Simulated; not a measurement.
# V_S in InS: formation energy and charge states

An S vacancy (V_S) in InS (Pnnm), in a supercell of 64 atoms, by PBEsol. Zero on the horizontal axis is the valence edge.

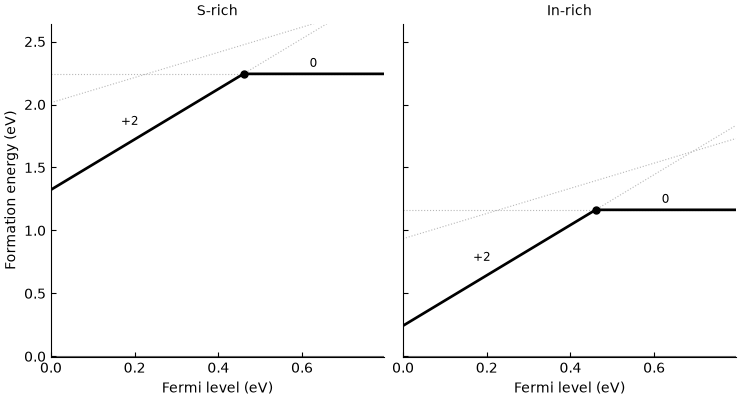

As the Fermi level rises through the gap, the lowest state goes +2 → 0. The transition level is ε(+2/0) = 0.46 eV above the valence edge. +1 is never the lowest state: the defect goes from +2 straight to 0, which is called negative-U behaviour. Going from S-rich to In-rich conditions lowers all formation energies by 1.08 eV and leaves the transition levels where they are. Dotted lines continue the other charge states. Compounds other than the host aren't considered in these limits. Charge states from +2 to −1 were run. In charge state −1 carriers would sit in a band of the host, so it is left out. The corrections for finite cell size reach 0.08 eV. PBEsol gives a gap of 0.80 eV, probably less than the measured one, and it can misplace deep levels by several tenths of an eV.

Unless a measurement is named, the values are calculated.

Wall times in the study that this comes from, which may hold more runs than are used here, all on 4 threads of Arm Neoverse V1, shared host:

| run | level | formula | atoms | charge | k-mesh | cutoff | runs | wall time |
| --- | --- | --- | --- | --- | --- | --- | --- | --- |
| relaxation of atoms | PBEsol, spin-polarised | In32S31 | 63 | -1 | 1×1×1 | 420 eV | 1 | 7 min |
| relaxation of atoms | PBEsol | In32S31 | 63 | 0 | 1×1×1 | 420 eV | 1 | 2.9 min |
| relaxation of atoms | PBEsol, spin-polarised | In32S31 | 63 | +1 | 1×1×1 | 420 eV | 1 | 6.7 min |
| relaxation of atoms | PBEsol | In32S31 | 63 | +2 | 1×1×1 | 420 eV | 1 | 3.5 min |
| relaxation of atoms and bands | PBEsol | InS | 8 | 0 | 2×1×4 | 420 eV | 1 | 50 s |
| SCF and fields at the nuclei, from a saved state | PBEsol, spin-polarised | In32S31 | 63 | -1 | 2×2×2 | 420 eV | 1 | 6.5 min |
| SCF, from a saved state | PBEsol | In32S31 | 63 | 0 | 2×2×2 | 420 eV | 4 | 2.5 to 3.2 min each |
| SCF and fields at the nuclei, from a saved state | PBEsol, spin-polarised | In32S31 | 63 | +1 | 2×2×2 | 420 eV | 1 | 6 min |
| SCF, from a saved state | PBEsol | In32S31 | 63 | +2 | 2×2×2 | 420 eV | 1 | 3 min |
| SCF and bands | PBEsol | InS | 8 | 0 | 4×2×8 | 420 eV | 1 | 55 s |
| place-levels (post-processing) | PBEsol | In32S31 | 63 | 0 | – | – | 1 | 0.52 s |

Each time is that of one step. Some steps read the files of earlier runs, which need not all be listed here.
